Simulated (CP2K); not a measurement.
# PF3 (phosphorus trifluoride): BLYP-D3(BJ)/DZVP-MOLOPT-SR-GTH (core potential)

Aim: the energy change on altering one bond length of PF3 (phosphorus trifluoride) at BLYP-D3(BJ)/DZVP-MOLOPT-SR-GTH (core potential), from 2 runs. 

The results are computed with CP2K 2026.2.

1 further run of the same task is left out (it didn't finish).

**The experiment to reproduce.**

From NIST CCCBDB, for the gas: dipole moment 1.03 D.

How close the calculation comes is told below.

## 1. The structure to begin with

PF3 has 4 atoms, charge 0, and is taken as a singlet. SMILES: `FP(F)F`. The shape is that of a PBE0-D4/def2-TZVP optimisation.

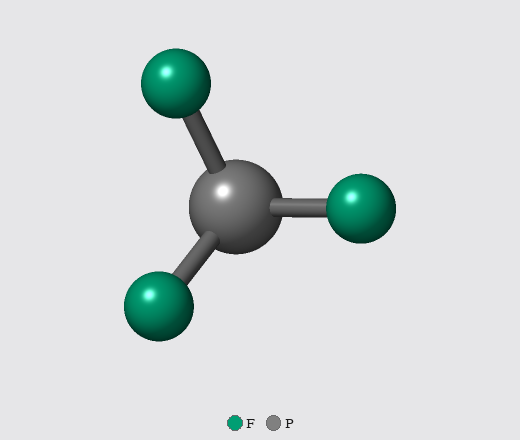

Viewed from a chosen angle; fluorine teal, phosphorus grey.

## 2. A single-point energy at BLYP-D3(BJ)/DZVP-MOLOPT-SR-GTH (core potential)

molecule.inp

```
&FORCE_EVAL
   METHOD QUICKSTEP
   &DFT
      BASIS_SET_FILE_NAME BASIS_MOLOPT
      POTENTIAL_FILE_NAME GTH_POTENTIALS
      CHARGE 0
      MULTIPLICITY 1
      &QS
         METHOD GPW
         EPS_DEFAULT 1.0E-10
      &END QS
      &MGRID
         CUTOFF 400
         REL_CUTOFF 50
         NGRIDS 4
      &END MGRID
      &POISSON
         PERIODIC NONE
         POISSON_SOLVER WAVELET
      &END POISSON
      &SCF
         SCF_GUESS ATOMIC
         EPS_SCF 1.0E-06
         MAX_SCF 150
         ADDED_MOS 10
         &DIAGONALIZATION
            ALGORITHM STANDARD
         &END DIAGONALIZATION
         &MIXING
            METHOD DIRECT_P_MIXING
            ALPHA 0.4
         &END MIXING
      &END SCF
      &XC
         &XC_FUNCTIONAL BLYP
         &END XC_FUNCTIONAL
         &VDW_POTENTIAL
            POTENTIAL_TYPE PAIR_POTENTIAL
            &PAIR_POTENTIAL
               TYPE DFTD3(BJ)
               PARAMETER_FILE_NAME dftd3.dat
               REFERENCE_FUNCTIONAL BLYP
               R_CUTOFF 15
            &END PAIR_POTENTIAL
         &END VDW_POTENTIAL
      &END XC
      &PRINT
         &MOMENTS
            PERIODIC F
            REFERENCE COM
            MAX_MOMENT 1
         &END MOMENTS
         &MO ON
            ENERGIES T
            OCCUPATION_NUMBERS T
            NDIGITS 6
            &EACH
               QS_SCF 0
            &END EACH
            ADD_LAST NUMERIC
         &END MO
         &HIRSHFELD OFF
         &END HIRSHFELD
      &END PRINT
   &END DFT
   &SUBSYS
      &CELL
         ABC [angstrom] 11.9 11.9 11.9
         PERIODIC NONE
      &END CELL
      &COORD
         F      6.898150     5.112450     6.752250
         P      5.766250     6.090250     6.270050
         F      5.001850     5.079150     5.340850
         F      6.588750     6.820850     5.147750
      &END COORD
      &KIND F
         BASIS_SET DZVP-MOLOPT-SR-GTH-q7
         POTENTIAL GTH-BLYP-q7
      &END KIND
      &KIND P
         BASIS_SET DZVP-MOLOPT-SR-GTH-q5
         POTENTIAL GTH-BLYP-q5
      &END KIND
   &END SUBSYS
&END FORCE_EVAL

&GLOBAL
   PROJECT_NAME molecule
   RUN_TYPE ENERGY
   PRINT_LEVEL MEDIUM
&END GLOBAL
```

Command:

```sh
$ OMP_NUM_THREADS=1 cp2k.psmp molecule.inp > molecule.out
```

The log of the run:

```text
CP2K| version string:                                       CP2K version 2026.2
[...]
 GLOBAL| Method name                                                        CP2K
[...]
 GLOBAL| Run type                                                         ENERGY
[...]
 DFT| Spin restricted Kohn-Sham (RKS) calculation                            RKS
 DFT| Multiplicity                                                             1
[...]
 DFT| Charge                                                                   0
[...]
 FUNCTIONAL| BECKE88:
 FUNCTIONAL| LYP:
[...]
 QS| Method:                                                                 GPW
[...]
 QS| Density cutoff [a.u.]:                                                200.0
[...]
 QS| Relative density cutoff [a.u.]:                                        25.0
[...]
                             - Atoms:                                          4
[...]
                             - Spherical basis functions:                     52
[...]
 Number of electrons:                                                         26
[...]
     1 P_Mix/Diag. 0.40E+00    3.1     0.58029834       -79.4472981338 -7.94E+01
[...]
    12 DIIS/Diag.  0.11E-05    2.6     0.00000067       -79.3809709513 -5.03E-12
  *** SCF run converged in    12 steps ***
[...]
  Overlap energy of the core charge distribution:               0.00000002206976
  Self energy of the core charge distribution:               -210.32111457871855
  Core Hamiltonian energy:                                     58.39365174624936
  Hartree energy:                                              88.26689157343628
  Exchange-correlation energy:                                -15.71652312978755
  Dispersion energy:                                           -0.00387658457167
  Total energy:                                               -79.38097095132237
[...]
                     Mulliken Population Analysis
 #  Atom  Element  Kind  Atomic population                           Net charge
       1     F        1          7.195501                             -0.195501
       2     P        2          4.413661                              0.586339
       3     F        1          7.196080                             -0.196080
       4     F        1          7.194758                             -0.194758
 # Total charge                             26.000000                 -0.000000
[...]
  Dipole moment [Debye]
    X= -0.4900500E+00 Y=  0.5089115E+00 Z=  0.6360454E+00  Total=      0.9506280
 ENERGY| Total FORCE_EVAL ( QS ) energy [hartree]            -79.380970951322368
[...]
```

Wall time 33 s (1 thread of Arm Neoverse V1, shared host); peak memory 1.1 GiB.

## 3. The distorted shape

gas.inp

```
&GLOBAL
    PROJECT gas
    RUN_TYPE ENERGY
    PRINT_LEVEL MEDIUM
&END GLOBAL

&FORCE_EVAL
    METHOD Quickstep
    &DFT
        BASIS_SET_FILE_NAME BASIS_MOLOPT
        POTENTIAL_FILE_NAME GTH_POTENTIALS
        ! Quickstep
        &QS
            METHOD GPW
            EPS_DEFAULT 1.0E-10
        &END QS
        &MGRID
            CUTOFF 400
            REL_CUTOFF 50
            NGRIDS 4
        &END MGRID
        ! isolated system
        &POISSON
            PERIODIC NONE
            POISSON_SOLVER WAVELET
        &END POISSON
        ! SCF settings
        &SCF
            SCF_GUESS ATOMIC
            EPS_SCF 1.0E-06
            MAX_SCF 40
            &OT
                MINIMIZER CG
                PRECONDITIONER FULL_SINGLE_INVERSE
            &END OT
            &OUTER_SCF
                EPS_SCF 1.0E-06
                MAX_SCF 10
            &END OUTER_SCF
        &END SCF
        ! exchange and correlation
        &XC
            &XC_FUNCTIONAL BLYP
            &END XC_FUNCTIONAL
            &VDW_POTENTIAL
                POTENTIAL_TYPE PAIR_POTENTIAL
                &PAIR_POTENTIAL
                    TYPE DFTD3(BJ)
                    PARAMETER_FILE_NAME dftd3.dat
                    REFERENCE_FUNCTIONAL BLYP
                    R_CUTOFF 15
                &END PAIR_POTENTIAL
            &END VDW_POTENTIAL
        &END XC
        &PRINT
            &MOMENTS
                PERIODIC F
                REFERENCE COM
                MAX_MOMENT 1
            &END MOMENTS
            &MO_CUBES
                NLUMO 3
                NHOMO -1
                WRITE_CUBE F
            &END MO_CUBES
            &HIRSHFELD OFF
            &END HIRSHFELD
        &END PRINT
    &END DFT
    &SUBSYS
        ! vacuum box
        &CELL
            ABC 12.2 12.2 12.2
            PERIODIC NONE
        &END CELL
        &COORD
            SCALED T
            F    0.57354213   0.41637627   0.58875738
            P    0.48076344   0.49652381   0.54923279
            F    0.41810770   0.41364676   0.47306885
            F    0.58189230   0.58635324   0.41124262
        &END COORD
        &KIND F
            BASIS_SET DZVP-MOLOPT-SR-GTH-q7
            POTENTIAL GTH-BLYP-q7
        &END KIND
        &KIND P
            BASIS_SET DZVP-MOLOPT-SR-GTH-q5
            POTENTIAL GTH-BLYP-q5
        &END KIND
    &END SUBSYS
&END FORCE_EVAL
```

Command:

```sh
$ OMP_NUM_THREADS=1 cp2k.psmp -i gas.inp -o gas.out
```

The log of the run:

```text
CP2K| version string:                                       CP2K version 2026.2
[...]
 GLOBAL| Method name                                                        CP2K
[...]
 GLOBAL| Run type                                                         ENERGY
[...]
 DFT| Spin restricted Kohn-Sham (RKS) calculation                            RKS
 DFT| Multiplicity                                                             1
[...]
 DFT| Charge                                                                   0
[...]
 FUNCTIONAL| BECKE88:
 FUNCTIONAL| LYP:
[...]
 QS| Method:                                                                 GPW
[...]
 QS| Density cutoff [a.u.]:                                                200.0
[...]
 QS| Relative density cutoff [a.u.]:                                        25.0
[...]
                             - Atoms:                                          4
[...]
                             - Spherical basis functions:                     52
[...]
 Number of electrons:                                                         26
[...]
     1 OT CG       0.80E-01    3.3     0.20641708       -77.0357271435 -7.70E+01
[...]
    40 OT CG       0.80E-01    2.7     0.00000085       -79.2948329973 -3.18E-11
  *** SCF run converged in    40 steps ***
[...]
  Overlap energy of the core charge distribution:               0.00000001470976
  Self energy of the core charge distribution:               -210.32111457871855
  Core Hamiltonian energy:                                     57.71190757808372
  Hartree energy:                                              88.84319947560830
  Exchange-correlation energy:                                -15.52492383636290
  Dispersion energy:                                           -0.00390165061680
  Total energy:                                               -79.29483299729645
[...]
                     Mulliken Population Analysis
 #  Atom  Element  Kind  Atomic population                           Net charge
       1     F        1          7.143551                             -0.143551
       2     P        2          4.259761                              0.740239
       3     F        1          7.143151                             -0.143151
       4     F        1          7.453536                             -0.453536
 # Total charge                             26.000000                  0.000000
[...]
  Dipole moment [Debye]
    X= -0.2457283E+01 Y= -0.1447178E+01 Z=  0.3345088E+01  Total=      4.3957004
[...]
 HOMO - LUMO gap [eV] :    2.709671
 ENERGY| Total FORCE_EVAL ( QS ) energy [hartree]            -79.294832997296453
[...]
```

It took 2.9 min on 1 thread of Arm Neoverse V1, shared host; peak memory 1.2 GiB.

## 4. Summary of results

Level: BLYP-D3(BJ)/DZVP-MOLOPT-SR-GTH (core potential).

| quantity | value |
| --- | --- |
| first shape: total energy | -79.38097 Eh |
| first shape: dipole moment | 0.95 D |
| first shape: HOMO energy | -7.74 eV |
| first shape: LUMO energy | -1.12 eV |
| first shape: HOMO–LUMO gap | 6.62 eV |
| first shape: dispersion energy | -10.18 kJ/mol |
| distorted shape: total energy | -79.29483 Eh |
| distorted shape: dipole moment | 4.40 D |
| distorted shape: HOMO energy | -7.19 eV |
| distorted shape: LUMO energy | -4.48 eV |
| distorted shape: HOMO–LUMO gap | 2.71 eV |
| distorted shape: dispersion energy | -10.24 kJ/mol |
| energy change with the P2–F4 bond stretched from 1.572 to 2.357 Å | 2.344 eV |

In words: With the P2–F4 bond stretched from 1.572 to 2.357 Å the energy rises by 2.34 eV (226 kJ/mol). The first shape isn't relaxed at this level, so the change isn't measured from a minimum. A restricted reference can't describe the breaking bond well at this length. Experiment gives 1.03 D for the dipole moment (NIST CCCBDB), so the computed value is 0.08 D (8 %) too low.
